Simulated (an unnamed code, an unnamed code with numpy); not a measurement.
# Band extrema and thermoelectric coefficients of Ge, part 2 of 2

Aim: where do the bands of Ge have their extrema, how heavy are electrons and holes, and what Seebeck coefficient follows?

unnamed code; DFT r2SCAN, scalar-relativistic, plane waves, PAW; PAW set soft_1.

So far, gap on the ground-state mesh (eV): step 2 (a first look on a coarse mesh) 0.443; step 3 (relaxing cell and atoms, k-mesh 10×10×10, smearing width 0.02 eV) 0.365; step 8 (k-mesh 10×10×10, smearing width 0.01 eV, other band count) 0.365.

**9. Boltzmann transport at constant relaxation time (continued)**

Rigid bands, constant relaxation time; rows that the mesh does not resolve are left out; x, y and z agree. Transport, by row, the first 40 of 42 rows:

```tsv
T (K)	doping (cm^-3, + holes)	mu - E_VBM (eV)	S x (uV/K)	sigma/tau x (1/(Ω m s))	kappa_e/tau x (W/(m K s))	S² sigma/tau x (W/(m K² s))	R_H, B along z (cm³/C)	Lorenz number (1e-8 V²/K²)	conductivity mass (m_e)	minority/majority carriers	mean S with tau ~ 1/DOS (uV/K)
300	-1.00e21	0.9081	-30.9	1.52e20	1.13e15	1.45e11	-0.00554	2.49	0.186	8.00e-18	2.7
300	-3.00e20	0.7024	-37	5.98e19	4.33e14	8.17e10	-0.0183	2.41	0.141	7.60e-14	-14.1
300	1.00e17	0.1283	664.7	1.01e16	9.91e10	4.47e9	88.9	3.26	0.279	8.10e-4	515.1
300	1.00e18	0.0682	471.9	1.01e17	7.22e11	2.25e10	9.01	2.38	0.279	7.90e-6	396.1
300	3.00e18	0.0384	378.7	3.06e17	2.18e12	4.38e10	2.99	2.38	0.277	8.30e-7	303.1
300	1.00e19	0.0028	280.3	1.04e18	7.43e12	8.18e10	0.875	2.38	0.271	6.30e-8	203.4
300	3.00e19	-0.0368	201.1	3.25e18	2.26e13	1.31e11	0.268	2.31	0.26	4.50e-9	125.9
300	1.00e20	-0.0965	124	1.18e19	7.07e13	1.81e11	0.0693	2	0.239	1.40e-10	87.4
300	3.00e20	-0.1929	55.6	3.61e19	2.39e14	1.11e11	0.0193	2.21	0.234	1.10e-12	40.2
300	1.00e21	-0.412	23.5	1.01e20	7.36e14	5.55e10	0.00546	2.43	0.28	6.80e-17	8.4
600	-1.00e21	0.8938	-59.4	1.50e20	2.21e15	5.28e11	-0.00552	2.46	0.188	1.40e-9	8.8
600	-3.00e20	0.6878	-81.9	5.79e19	8.22e14	3.88e11	-0.0185	2.37	0.146	2.60e-7	-27.7
600	-1.00e20	0.5494	-135.6	2.16e19	2.73e14	3.97e11	-0.0575	2.11	0.13	1.10e-5	-82.8
600	-3.00e19	0.4518	-217.8	6.93e18	8.36e13	3.29e11	-0.202	2.01	0.122	2.50e-4	-105.8
600	-1.00e19	0.384	-300.5	2.40e18	3.15e13	2.17e11	-0.633	2.18	0.118	0.0027	-132.5
600	-3.00e18	0.3191	-380.6	7.68e17	1.82e13	1.11e11	-2.05	3.95	-	0.031	-202.8
600	-1.00e18	0.2708	-377.3	3.34e17	2.47e13	4.76e10	-4.29	12.3	-	0.2	-263.7
600	-1.00e17	0.2332	-213.5	2.07e17	3.61e13	9.42e9	-4.7	29.1	-	0.83	-285.2
600	1.00e17	0.2238	-138.8	1.93e17	3.83e13	3.72e9	-4.05	33	-	0.84	-280.3
600	1.00e18	0.1863	200.6	2.01e17	3.69e13	8.10e9	0.304	30.5	-	0.2	-176.2
600	3.00e18	0.1386	399	3.74e17	2.26e13	5.95e10	1.72	10.1	-	0.032	126.4
600	1.00e19	0.0755	367	1.14e18	1.84e13	1.54e11	0.685	2.69	0.247	0.0029	273
600	3.00e19	0.0123	281.6	3.44e18	3.92e13	2.73e11	0.228	1.9	0.246	2.80e-4	219.9
600	1.00e20	-0.0708	184.5	1.17e19	1.27e14	3.98e11	0.0644	1.82	0.241	1.70e-5	142.2
600	3.00e20	-0.1825	102.6	3.48e19	4.16e14	3.66e11	0.0196	1.99	0.243	6.60e-7	73.4
600	1.00e21	-0.405	49.6	1.00e20	1.41e15	2.46e11	0.00534	2.35	0.282	2.70e-9	21.3
900	-1.00e21	0.8709	-88	1.45e20	3.19e15	1.12e12	-0.00556	2.45	0.195	1.20e-6	1.2
900	-3.00e20	0.66	-125.1	5.47e19	1.17e15	8.55e11	-0.0188	2.37	0.155	6.20e-5	-48.5
900	-1.00e20	0.5142	-187.3	2.03e19	4.07e14	7.11e11	-0.0578	2.23	0.139	0.0012	-114.4
900	-3.00e19	0.396	-266.9	6.56e18	1.73e14	4.67e11	-0.191	2.93	0.131	0.018	-174.3
900	-1.00e19	0.3133	-291.1	2.70e18	1.83e14	2.29e11	-0.438	7.53	-	0.14	-211.4
900	-3.00e18	0.2616	-212.6	1.69e18	2.48e14	7.66e10	-0.534	16.3	-	0.51	-210.1
900	-1.00e18	0.244	-154.6	1.52e18	2.71e14	3.63e10	-0.484	19.8	-	0.8	-195.5
900	-1.00e17	0.2359	-122.5	1.46e18	2.79e14	2.20e10	-0.441	21.2	-	0.98	-185.2
900	1.00e17	0.2341	-115	1.46e18	2.81e14	1.92e10	-0.43	21.4	-	0.98	-182.6
900	1.00e18	0.2261	-79.7	1.42e18	2.87e14	9.01e9	-0.372	22.5	-	0.8	-170
900	3.00e18	0.2086	2.2	1.39e18	2.92e14	7020000	-0.218	23.4	-	0.51	-136.4
900	1.00e19	0.1577	209.1	1.68e18	2.47e14	7.36e10	0.168	16.3	-	0.14	8.9
900	3.00e19	0.078	292	3.61e18	1.55e14	3.08e11	0.18	4.76	0.239	0.019	189.4
900	1.00e20	-0.0308	223.8	1.14e19	2.08e14	5.73e11	0.0608	2.02	0.247	0.0015	173.1
```

Mean of the diagonal. Table of Seebeck coefficient by p-type doping:

```tsv
p-type doping (cm^-3)	300 K (μV/K)	600 K (μV/K)	900 K (μV/K)
1.0e17	665	-139	-115
1.0e18	472	201	-79.7
3.0e18	379	399	2.2
1.0e19	280	367	209
3.0e19	201	282	292
1.0e20	124	184	224
3.0e20	55.6	103	141
1.0e21	23.5	49.6	74.1
```

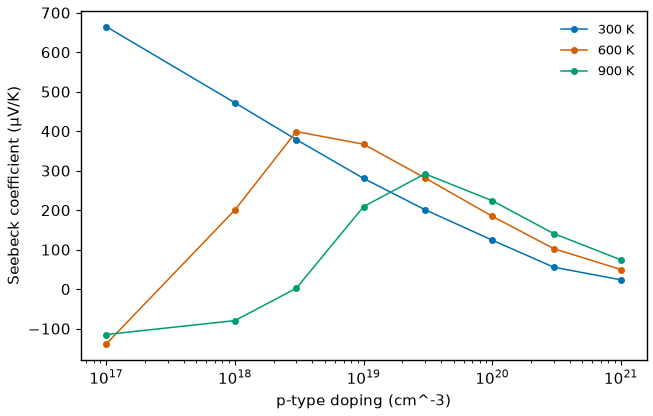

Seebeck coefficient against p-type doping.

The density of states by energy, zero at the valence-band maximum; read off at these points:

```tsv
energy (eV)	density of states (states/eV/cell)
-1.40	0.782
-1.20	0.572
-1.00	0.471
-0.80	0.317
-0.60	0.268
-0.40	0.207
-0.20	0.116
0.00	0.008
0.20	0
0.40	0.001
0.60	0.0860
0.80	0.116
1.00	0.344
1.20	0.592
1.40	0.792
1.50	1.01
1.56	1.10
1.60	1.08
1.80	1.27
```

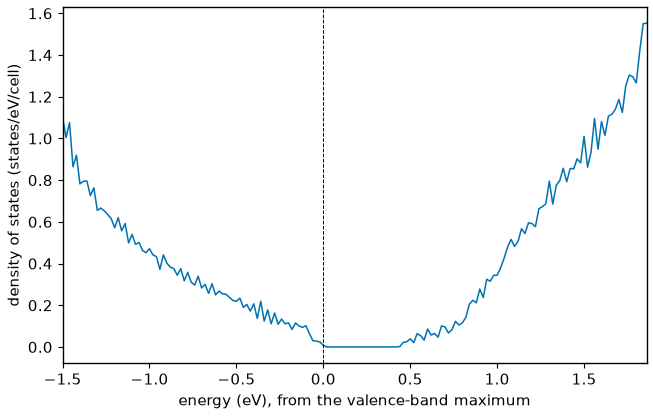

Density of states against energy.

The hot, lightly doped rows show conduction by both carriers. Its onset is set by the gap, which a semilocal level does not get right.

Settings: bands on 18×18×18 points, 1247 star functions (5 a point), sums on 108×108×108; no shift of the gap.

The thermal density-of-states mass of electrons, 0.097 mₑ, differs from 0.017 mₑ from the curvature and the valley count: further valleys within a few kT add their states.

**10. Outcome**

| Property | Result |
| --- | --- |
| gap | 0.365 eV, direct |
| valence-band maximum | Γ |
| conduction-band minimum | Γ |
| electron masses (mₑ) | 0.0174, 0.0174, 0.0174 |
| hole masses along [100], from the top branch down (mₑ) | 0.212, 0.212, 0.0172 |
| hole masses along [111], from the top branch down (mₑ) | 0.488, 0.488, 0.0158 |
| Seebeck coefficient at 300 K, p-type 1e19 cm⁻³ (x, y, z) | 280, 280, 280 µV/K |

What this shows: Ge has a direct gap of 0.36 eV at this level, from Γ to Γ, with conductivity masses of 0.017 mₑ (from the curvature) for electrons and 0.28 mₑ (thermal average) for holes. The conduction valley is nearly isotropic. It turns non-parabolic quickly (2.7 per eV), so the mass rises with filling. A second conduction valley lies only 0.074 eV higher and fills at high doping or temperature. The valence top is 3-fold degenerate, so holes have several branches whose masses depend on direction. Spin–orbit coupling, left out here, would split a branch off, which lowers the hole density of states and the p-type Seebeck coefficient. At low doping and high temperature, carriers excited across this gap cut the Seebeck coefficient and raise the Lorenz number. In a two-band k·p picture mₑ/m* = 1 + E_P/E_g, which gives a Kane energy of 21 eV: the mass scales with the gap, so a level that opens the gap makes the electrons heavier. Between 1e17 and 1e18 cm⁻³ the Seebeck coefficient of holes falls by 193 µV/K, the (k/e) ln 10 = 198 µV/K a decade of a non-degenerate gas. At 300 K and 1e18 cm⁻³ the holes give a Lorenz number of 2.38e-8 V²/K², against 1.86e-8 for one parabolic band: non-parabolic or further bands raise it, and so does an edge that the interpolation resolves poorly, so the value is rough. Semilocal functionals usually give gaps that are too small, and light masses that are too light along with them. Spin–orbit coupling is left out, which can shift and split bands of the heavier elements. The PAW files were made for PBE, whichever functional acts on the valence electrons.

Comparison with the measured values:

| quantity | measured | r2SCAN |
| --- | --- | --- |
| band gap (direct gap) (eV) | 0.807 | 0.36 (-0.44 eV) |

Measured values from arxiv:2109.02782 (2021).

**Verdict.** The band gap is off by -0.44 eV: a clear miss. Local and semilocal functionals usually give gaps below the measured ones. An optical gap can lie under the band gap by the exciton's binding. Zero-point and thermal motion shift the measured gap.

Measured cost of this study's runs, whether or not they are used above (unnamed code, r2SCAN, Ge, 2 atoms, cutoff 500 eV), all on 4 threads of Arm Neoverse V2, shared host:

| run | k-mesh | dense mesh | runs | wall time |
| --- | --- | --- | --- | --- |
| SCF | 6×6×6 | – | 1 | 1.7 s |
| cell relaxation | 10×10×10 | – | 2 | 2.4 to 4.1 s each |
| SCF, dense-mesh levels and bands, from a saved state | 10×10×10 | 18×18×18 | 1 | 3.2 s |
| SCF and states at listed k-points, from a saved state | 10×10×10 | – | 3 | 1.2 to 2.9 s each |

Each time is that of one step. Some steps read the files of earlier runs, which need not all be listed here.

[Launcher and loader lines and one remark on files are left out of these logs.]

[Logs are printed without paths, hosts, clocks, repeated set-up lines and the standing remarks that a program may print on its own settings, such as how far it seeks lower states.]

[Hosts, paths, dates, database ids (printed as entryN), source tags and the programs' standing remarks are cut or masked in the printed files.]
